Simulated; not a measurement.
**Molecular dynamics, with input and output: C2H3Cl3O2Si (part 1 of 2)**

C2H3Cl3O2Si, computed with RKS BLYP/def2-SVP.

The geometry comes from this level: PBE0-D4/def2-TZVP. Figures and captions count atoms from 1; the log counts them from 0 in places.

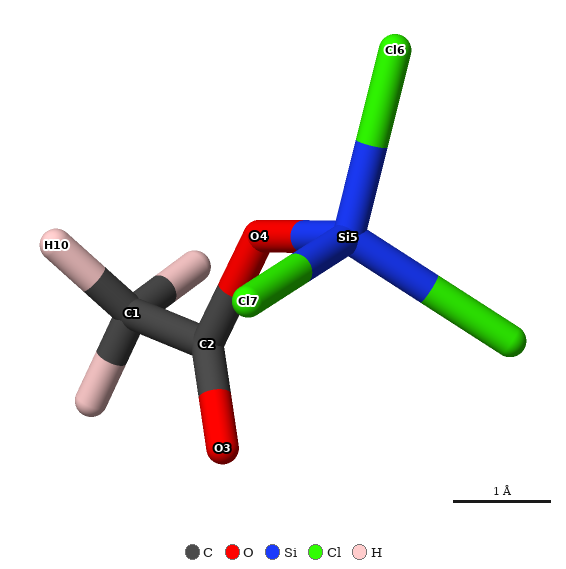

Fig. 1: The starting structure (stick view, seen at a tilt; atoms are numbered from 1 in the order of the input). Bond lengths as drawn: Cl–Si 2.02 Å, C–C 1.49 Å, C–H 1.09 Å, C–O 1.19 to 1.36 Å and O–Si 1.65 Å.

Key numbers

| quantity | value |
| --- | --- |
| outcome | finished |
| mean temperature over the second half | 475 K |
| trajectory | 30 steps, 15 fs |
| ensemble | nvt_langevin |
| temperature in the input | 700 K |
| time step | 0.5 fs |
| potential energy (last step) | −51646.6451 eV |
| SCF solution under orbital rotations (last step) | stable |
| largest force (length of the vector) (last step) | 3.131 eV/Å |
| dipole moment (last step) | 2.68 D |
| hardware | 4 threads of Arm Neoverse V1, 23 GiB of memory available, shared host |
| wall time | 69 s (CPU time 4.4 min) |
| peak memory | 0.6 GiB |

Notes

So short a trajectory is not equilibrated. The logged temperature at the start can lie below the typed one, since it is counted over all degrees of freedom. The temperature stays far from the 700 K of the thermostat over the second half: the run isn't equilibrated.

The input
```yaml
crystal:
  periodic: [false, false, false]
  atoms:
    - {symbol: C, position_ang: [1.198167, -1.364496, 0.889417]}
    - {symbol: C, position_ang: [0.361520, -0.694829, -0.147611]}
    - {symbol: O, position_ang: [0.141966, -1.093056, -1.252124]}
    - {symbol: O, position_ang: [-0.155981, 0.479986, 0.313535]}
    - {symbol: Si, position_ang: [-1.127788, 1.466629, -0.582745]}
    - {symbol: Cl, position_ang: [-1.544519, 3.010365, 0.653246]}
    - {symbol: Cl, position_ang: [-0.166852, 2.154446, -2.217923]}
    - {symbol: Cl, position_ang: [-2.841842, 0.535607, -1.098134]}
    - {symbol: H, position_ang: [0.592460, -1.559700, 1.776549]}
    - {symbol: H, position_ang: [2.008360, -0.698280, 1.192067]}
    - {symbol: H, position_ang: [1.599910, -2.293672, 0.494223]}
basis:
  gaussian: {orbitals: def2-SVP}
hamiltonian: {xc: {name: BLYP}}
md: {timestep: 0.5 fs, n_steps: 30, ensemble: nvt_langevin, temperature: 700, initial_velocities: maxwell_boltzmann, friction: 0.01, seed: 676}
```

Command:
```bash
dft run in.yaml --threads 4 --pin off --events-out ev --progress --plain --max-ram 11315MiB
```

The program's output
```
Functional definition: BLYP
  name "BLYP"
  cite "Becke, Phys. Rev. A 38, 3098 (1988) doi:10.1103/PhysRevA.38.3098"
  cite "Lee, Yang & Parr, Phys. Rev. B 37, 785 (1988) doi:10.1103/PhysRevB.37.785"
  parameter beta = 0.0042
  parameter a = 0.04918
  parameter b = 0.132
  parameter c = 0.2533
  parameter d = 0.349
  exchange = b88_x(beta = beta)
  correlation = lyp_c(a = a, b = b, c = c, d = d)
1557 factors; their error is unknown
mean field evaluation 1: about -51636.5918 eV, gradient 7.3e1 eV
mean field evaluation 2: about -51613.3120 eV, gradient 1.3e2 eV
mean field evaluation 4: about -51646.7746 eV, gradient 1.2e1 eV
mean field evaluation 8: about -51647.0377 eV, gradient 3.0e-1 eV
mean field evaluation 16: about -51646.9403 eV, gradient 1.0e-3 eV
mean field -51646.94028225 eV, -1897.9900478191 hartree, gradient 2.1e-5 eV, S^2 0.000000; 0 other end points of the search recorded, 0 dependent functions left out
the calculation of the forces begins
reference -51646.94065418 eV, -1897.9900614873 hartree; 48, 48 occupied and 95, 95 virtual orbitals, 1557 factors
md step     0: t =     0.00 fs  T =   636.4 K  F+E_penalty+E_count = -51646.94028225 eV  E_kin = 0.904820 eV  (30 SCF iters)
these checks for a lower state are left out or cut short: starts, cluster_reference, orbital_swaps, neighbouring_geometries, increment
1557 factors; their error is unknown
mean field -51646.92854840 eV, -1897.9896166080 hartree, gradient 1.9e-5 eV, S^2 0.000000; 0 other end points of the search recorded, 0 dependent functions left out
the calculation of the forces begins
reference -51646.92892000 eV, -1897.9896302643 hartree; 48, 48 occupied and 95, 95 virtual orbitals, 1557 factors
md step     1: t =     0.50 fs  T =   610.4 K  F+E_penalty+E_count = -51646.92854840 eV  E_kin = 0.867853 eV  (33 SCF iters)
[... from here on the SCF iterations and repeated set-up lines of each step are left out, up to the last step ...]
md step     2: t =     1.00 fs  T =   580.2 K  F+E_penalty+E_count = -51646.90779366 eV  E_kin = 0.825032 eV  (33 SCF iters)
md step     3: t =     1.50 fs  T =   565.5 K  F+E_penalty+E_count = -51646.88250289 eV  E_kin = 0.804017 eV  (33 SCF iters)
md step     4: t =     2.00 fs  T =   567.4 K  F+E_penalty+E_count = -51646.86169153 eV  E_kin = 0.806784 eV  (32 SCF iters)
md step     5: t =     2.50 fs  T =   580.1 K  F+E_penalty+E_count = -51646.84946927 eV  E_kin = 0.824855 eV  (32 SCF iters)
md step     6: t =     3.00 fs  T =   542.5 K  F+E_penalty+E_count = -51646.84316441 eV  E_kin = 0.771404 eV  (33 SCF iters)
md step     7: t =     3.50 fs  T =   557.1 K  F+E_penalty+E_count = -51646.83580056 eV  E_kin = 0.792156 eV  (33 SCF iters)
md step     8: t =     4.00 fs  T =   571.7 K  F+E_penalty+E_count = -51646.81847487 eV  E_kin = 0.812824 eV  (33 SCF iters)
md step     9: t =     4.50 fs  T =   582.6 K  F+E_penalty+E_count = -51646.78796954 eV  E_kin = 0.828317 eV  (33 SCF iters)
md step    10: t =     5.00 fs  T =   554.8 K  F+E_penalty+E_count = -51646.74671532 eV  E_kin = 0.788802 eV  (33 SCF iters)
md step    11: t =     5.50 fs  T =   550.4 K  F+E_penalty+E_count = -51646.69911689 eV  E_kin = 0.782622 eV  (33 SCF iters)
md step    12: t =     6.00 fs  T =   500.9 K  F+E_penalty+E_count = -51646.65221116 eV  E_kin = 0.712274 eV  (33 SCF iters)
md step    13: t =     6.50 fs  T =   492.3 K  F+E_penalty+E_count = -51646.61405981 eV  E_kin = 0.700050 eV  (33 SCF iters)
md step    14: t =     7.00 fs  T =   499.9 K  F+E_penalty+E_count = -51646.58728768 eV  E_kin = 0.710744 eV  (33 SCF iters)
md step    15: t =     7.50 fs  T =   505.3 K  F+E_penalty+E_count = -51646.57352207 eV  E_kin = 0.718446 eV  (33 SCF iters)
md step    16: t =     8.00 fs  T =   487.0 K  F+E_penalty+E_count = -51646.57181735 eV  E_kin = 0.692509 eV  (33 SCF iters)
md step    17: t =     8.50 fs  T =   505.6 K  F+E_penalty+E_count = -51646.57907338 eV  E_kin = 0.718873 eV  (33 SCF iters)
md step    18: t =     9.00 fs  T =   518.4 K  F+E_penalty+E_count = -51646.59480040 eV  E_kin = 0.737095 eV  (32 SCF iters)
md step    19: t =     9.50 fs  T =   517.2 K  F+E_penalty+E_count = -51646.61484528 eV  E_kin = 0.735446 eV  (33 SCF iters)
md step    20: t =    10.00 fs  T =   510.8 K  F+E_penalty+E_count = -51646.63222832 eV  E_kin = 0.726282 eV  (33 SCF iters)
md step    21: t =    10.50 fs  T =   512.1 K  F+E_penalty+E_count = -51646.63949262 eV  E_kin = 0.728116 eV  (33 SCF iters)
md step    22: t =    11.00 fs  T =   517.7 K  F+E_penalty+E_count = -51646.63277303 eV  E_kin = 0.736093 eV  (33 SCF iters)
md step    23: t =    11.50 fs  T =   477.6 K  F+E_penalty+E_count = -51646.61403541 eV  E_kin = 0.679123 eV  (34 SCF iters)
md step    24: t =    12.00 fs  T =   455.5 K  F+E_penalty+E_count = -51646.59320311 eV  E_kin = 0.647659 eV  (34 SCF iters)
md step    25: t =    12.50 fs  T =   460.2 K  F+E_penalty+E_count = -51646.57918502 eV  E_kin = 0.654310 eV  (33 SCF iters)
md step    26: t =    13.00 fs  T =   411.8 K  F+E_penalty+E_count = -51646.57501531 eV  E_kin = 0.585487 eV  (33 SCF iters)
md step    27: t =    13.50 fs  T =   424.2 K  F+E_penalty+E_count = -51646.58556563 eV  E_kin = 0.603132 eV  (33 SCF iters)
md step    28: t =    14.00 fs  T =   426.9 K  F+E_penalty+E_count = -51646.60812733 eV  E_kin = 0.607029 eV  (33 SCF iters)
md step    29: t =    14.50 fs  T =   430.5 K  F+E_penalty+E_count = -51646.63111786 eV  E_kin = 0.612080 eV  (34 SCF iters)
these checks for a lower state are left out or cut short: starts, cluster_reference, orbital_swaps, neighbouring_geometries, increment
1557 factors; their error is unknown
mean field -51646.64468629 eV, -1897.9791848679 hartree, gradient 2.3e-5 eV, S^2 0.000000; 0 other end points of the search recorded, 0 dependent functions left out
the calculation of the forces begins
reference -51646.64506735 eV, -1897.9791988719 hartree; 48, 48 occupied and 95, 95 virtual orbitals, 1557 factors
1557 factors; their error is unknown
mean field evaluation 256: about -51636.4286 eV, gradient 7.3e1 eV
mean field -51646.64468629 eV, -1897.9791848679 hartree, gradient 2.4e-5 eV, S^2 0.000000; 1 other end points of the search recorded, 0 dependent functions left out
the calculation of the forces begins
reference -51646.64506735 eV, -1897.9791988719 hartree; 48, 48 occupied and 95, 95 virtual orbitals, 1557 factors
md step    30: t =    15.00 fs  T =   442.2 K  F+E_penalty+E_count = -51646.64468629 eV  E_kin = 0.628684 eV  (32 SCF iters)
```

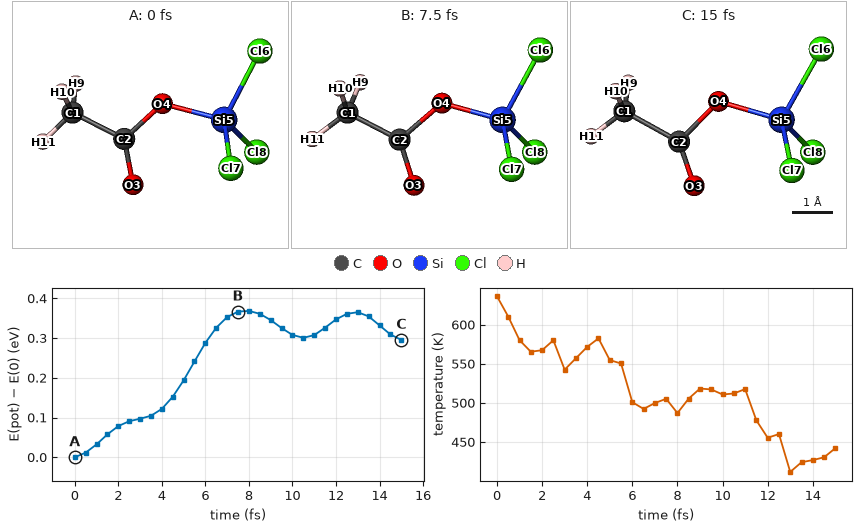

Fig. 2: Frames of the molecular dynamics (ball-and-stick, seen at a tilt) above the curves, on which the letters mark them. The trajectory kept here has 31 frames over 15 fs. The temperature starts at 636 K, ranges from 412 to 636 K and averages 475 K over the second half. The potential energy ends 0.296 eV above its first value. After an unweighted best fit of the last frame on the first, the root-mean-square displacement is 0.13 Å, and H11 has moved furthest (0.24 Å).

```
Total energy: -51646.64506735 eV, -1897.9791988719 hartree
Atom 0 at     1.279749    -1.484830     0.992028 Å, force    -1.069256     0.189365    -1.310561 eV/Å
Atom 1 at     0.383201    -0.815332    -0.164162 Å, force     0.039415     1.773895     2.579948 eV/Å
Atom 2 at     0.102313    -1.048494    -1.295337 Å, force     0.497564    -1.424018    -1.007141 eV/Å
Atom 3 at    -0.165487     0.431253     0.397571 Å, force     0.660151    -0.432077    -0.463568 eV/Å
Atom 4 at    -1.092034     1.486729    -0.593860 Å, force    -0.058881    -0.274802     1.558292 eV/Å
Atom 5 at    -1.648587     3.065713     0.673322 Å, force     0.335992    -0.293526    -0.281997 eV/Å
Atom 6 at    -0.239457     2.181682    -2.293000 Å, force     0.586070     0.332373    -0.475399 eV/Å
Atom 7 at    -2.783868     0.492063    -1.095542 Å, force    -0.911729    -0.399782    -0.265025 eV/Å
Atom 8 at     0.638279    -1.696595     1.866279 Å, force    -0.127395     0.424816     0.114361 eV/Å
Atom 9 at     2.070454    -0.759206     1.252637 Å, force    -0.039953     0.017519     0.113181 eV/Å
Atom 10 at     1.714233    -2.465254     0.733912 Å, force     0.088022     0.086236    -0.562092 eV/Å
Dipole moment:     0.385855    -0.257327     0.308550 e Å
```

Trajectory as extended XYZ (Å, eV, eV/Å), 19 of the 31 frames kept, from step=0 to step=30
```
11
Properties=species:S:1:pos:R:3:forces:R:3 step=0 time_fs=0.0 energy=-51646.94028 temperature=636.4
C     1.1982   -1.3645    0.8894    0.0713  -0.0822   0.0561
C     0.3615   -0.6948   -0.1476    0.3612  -0.0663   0.7557
O     0.1420   -1.0931   -1.2521   -0.2729  -0.6650  -1.6149
O    -0.1560    0.4800    0.3135    0.3814   0.0712   1.0182
Si   -1.1278    1.4666   -0.5827   -0.3445   0.3786  -0.2760
Cl   -1.5445    3.0104    0.6532   -0.2032   0.7631   0.6177
Cl   -0.1669    2.1544   -2.2179    0.4971   0.3625  -0.8207
Cl   -2.8418    0.5356   -1.0981   -0.8784  -0.4697  -0.2453
H     0.5925   -1.5597    1.7765   -0.2678  -0.1110   0.4870
H     2.0084   -0.6983    1.1921    0.4279   0.3136   0.1982
H     1.5999   -2.2937    0.4942    0.2278  -0.4949  -0.1761
11
Properties=species:S:1:pos:R:3:forces:R:3 step=2 time_fs=1.0 energy=-51646.90779 temperature=580.2
C     1.2066   -1.3770    0.8902   -0.2389   0.9710   0.2709
C     0.3707   -0.7057   -0.1409   -0.0294   0.1851  -0.1918
O     0.1370   -1.0894   -1.2564   -0.0297  -0.5874  -0.8871
O    -0.1593    0.4818    0.3120    0.7394  -0.3642   1.1718
Si   -1.1224    1.4695   -0.5825   -0.4989   0.3499  -0.2811
Cl   -1.5508    3.0119    0.6547   -0.1800   0.7373   0.5899
Cl   -0.1735    2.1576   -2.2215    0.5340   0.3887  -0.8511
Cl   -2.8370    0.5327   -1.0970   -0.8548  -0.4437  -0.2395
H     0.5858   -1.5269    1.7633   -0.4468  -0.3135   0.8064
H     2.0025   -0.7065    1.2115    0.5141   0.4162   0.1590
H     1.6177   -2.2877    0.5334    0.4909  -1.3395  -0.5475
11
Properties=species:S:1:pos:R:3:forces:R:3 step=3 time_fs=1.5 energy=-51646.88250 temperature=565.5
C     1.2108   -1.3832    0.8908   -0.4270   1.4233   0.4551
C     0.3749   -0.7114   -0.1379   -0.2150   0.2998  -0.6336
O     0.1342   -1.0878   -1.2586    0.0887  -0.5577  -0.5470
O    -0.1610    0.4823    0.3115    0.9063  -0.5640   1.2433
Si   -1.1198    1.4707   -0.5824   -0.5729   0.3480  -0.2757
Cl   -1.5538    3.0129    0.6557   -0.1661   0.7158   0.5696
Cl   -0.1770    2.1591   -2.2232    0.5524   0.4011  -0.8654
Cl   -2.8346    0.5315   -1.0967   -0.8471  -0.4331  -0.2371
H     0.5796   -1.5106    1.7600   -0.4332  -0.3863   0.8276
H     1.9992   -0.7066    1.2198    0.5180   0.4115   0.1273
H     1.6261   -2.2881    0.5505    0.5960  -1.6585  -0.6642
11
Properties=species:S:1:pos:R:3:forces:R:3 step=5 time_fs=2.5 energy=-51646.84947 temperature=580.1
C     1.2183   -1.3949    0.8936   -0.6442   1.7557   0.7430
C     0.3823   -0.7239   -0.1330   -0.5588   0.5485  -1.3636
O     0.1295   -1.0851   -1.2632    0.3064  -0.5302   0.0359
O    -0.1657    0.4826    0.3122    1.2184  -0.9440   1.3477
Si   -1.1147    1.4728   -0.5824   -0.7085   0.3520  -0.2393
Cl   -1.5604    3.0149    0.6582   -0.1344   0.6654   0.5195
Cl   -0.1839    2.1618   -2.2271    0.5892   0.4241  -0.8903
Cl   -2.8299    0.5299   -1.0963   -0.8406  -0.4172  -0.2376
H     0.5644   -1.4799    1.7600   -0.2634  -0.4988   0.6816
H     1.9933   -0.7033    1.2342    0.4817   0.3318   0.0490
H     1.6445   -2.3035    0.5798    0.5540  -1.6874  -0.6460
```
